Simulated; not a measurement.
**Single-point calculation of Si$_{2}$H$_{7}$Cl**

Si$_{2}$H$_{7}$Cl, computed with RKS PBE0-D4/def2-TZVPPD.

The geometry is a complex of two molecules. The geometry comes from this level: PBE0-D4/def2-TZVP.

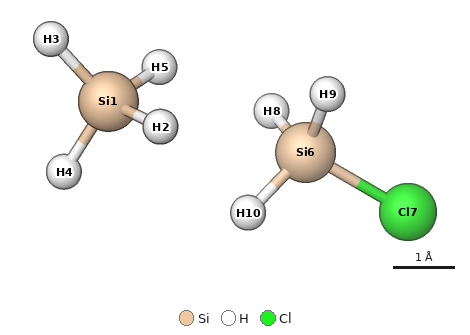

*The structure as given in the input (ball-and-stick view, seen at a tilt; atoms are numbered from 1 in the order of the input).*

Bond lengths as drawn: Cl–Si 2.06 Å and H–Si 1.48 to 1.49 Å.

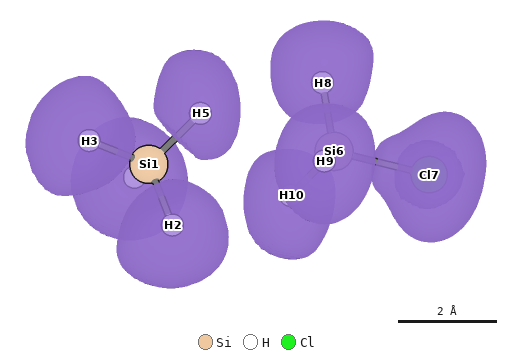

*Isosurface of the ELF at 0.75 (purple), seen at a tilt. Only the valence region is drawn (cores and ρ < 0.01 e/Å³ removed).*

Values along some short contacts:

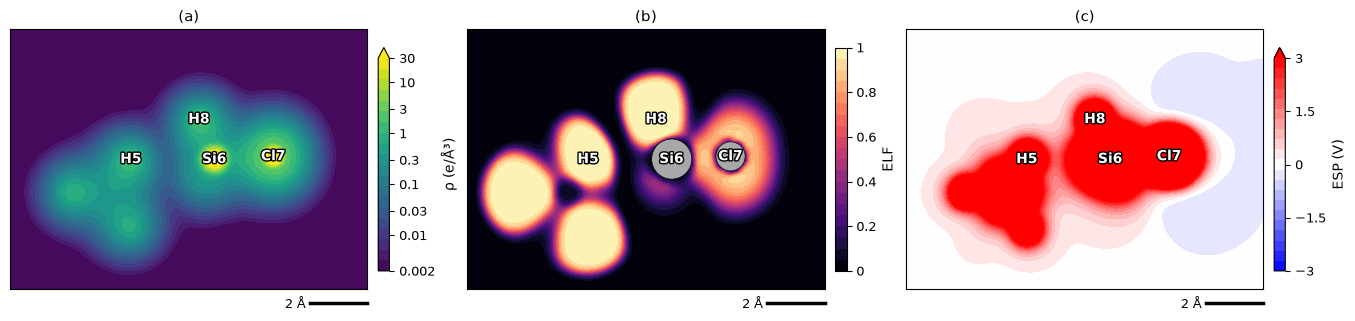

*(a) electron density; (b) electron localisation function; (c) molecular electrostatic potential on the plane of atoms Cl7, Si6 and H8. Grey discs, where drawn, cover atomic cores.*

Si–H (1.48 Å): ρ at the midpoint is about 0.84 e/Å³; the ELF climbs to about 1 towards the hydrogen, as it does in any bond to H.

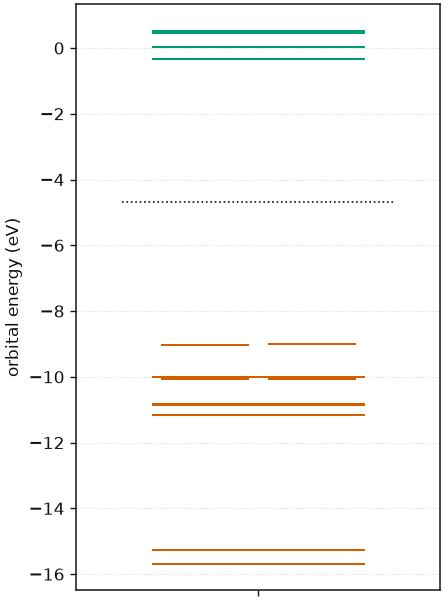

*Orbital energies near the frontier; the dotted line parts filled from empty levels, and levels within 0.02 eV of each other stand side by side.*

Highest filled −9.01 eV, lowest empty −0.33 eV, 8.68 eV apart.

The input and output of the run follow.

Input file
```yaml
crystal:
  periodic: [false, false, false]
  atoms:
    - {symbol: Si, position_ang: [-0.131482, 0.057706, -1.975815]}
    - {symbol: H, position_ang: [-1.549126, 0.191744, -1.559057]}
    - {symbol: H, position_ang: [0.093576, 0.797479, -3.242258]}
    - {symbol: H, position_ang: [0.205523, -1.375168, -2.160966]}
    - {symbol: H, position_ang: [0.744380, 0.632966, -0.919476]}
    - {symbol: Si, position_ang: [0.150028, -0.028461, 1.845508]}
    - {symbol: Cl, position_ang: [-0.183666, -0.505880, 3.816692]}
    - {symbol: H, position_ang: [1.603485, 0.172795, 1.653045]}
    - {symbol: H, position_ang: [-0.598250, 1.209453, 1.531603]}
    - {symbol: H, position_ang: [-0.334368, -1.152636, 1.010823]}
basis:
  gaussian: {orbitals: "def2-TZVPPD.json"}
hamiltonian: {xc: pbe0, dispersion: d4}
output: {orbitals: {seedname: orbitals}}
```

Launch command:
```bash
dft run in.yaml --threads 4 --pin off --events-out ev --progress --plain --max-ram 9574MiB
```

What the program printed
```
Functional definition: PBE0
  name "PBE0"
  cite "Adamo & Barone, J. Chem. Phys. 110, 6158 (1999) doi:10.1063/1.478522"
  cite "Perdew, Burke & Ernzerhof, Phys. Rev. Lett. 77, 3865 (1996) doi:10.1103/PhysRevLett.77.3865"
  parent pbe
  parameter a = 0.25
  parameter kappa = 0.804
  parameter beta = 0.06672455060314922
  exchange = (1 - a)*pbe_x(kappa = kappa, mu = beta*pi^2/3) + a*exact_x
  correlation = pbe_c(beta = beta)
1391 factors; their error is unknown
mean field evaluation 1: about -28381.8989 eV, gradient 1.4e1 eV
mean field evaluation 2: about -28382.3076 eV, gradient 7.6e0 eV
mean field evaluation 4: about -28382.4254 eV, gradient 2.8e-1 eV
mean field evaluation 8: about -28382.4912 eV, gradient 3.5e-1 eV
mean field -28382.49131441 eV, -1043.0373174608 hartree, gradient 8.7e-5 eV, S^2 0.000000; 0 other end points of the search recorded, 0 dependent functions left out
reference -28382.49136298 eV, -1043.0373192457 hartree; 26, 26 occupied and 240, 240 virtual orbitals, 1391 factors
Total energy: -28382.64101429 eV, -1043.0428188301 hartree
```

Results in brief

- outcome: converged
- total energy: −28382.6410 eV
- mean-field energy: −28382.4914 eV
- dispersion energy: −0.1497 eV
- SCF solution under orbital rotations: stable
- HOMO: −9.01 eV
- LUMO: −0.33 eV
- hardware: 4 threads of Intel Xeon, 31 GiB of memory available, shared host
- wall time: 2.2 s (CPU time 7.9 s)
- peak memory: 0.69 GiB
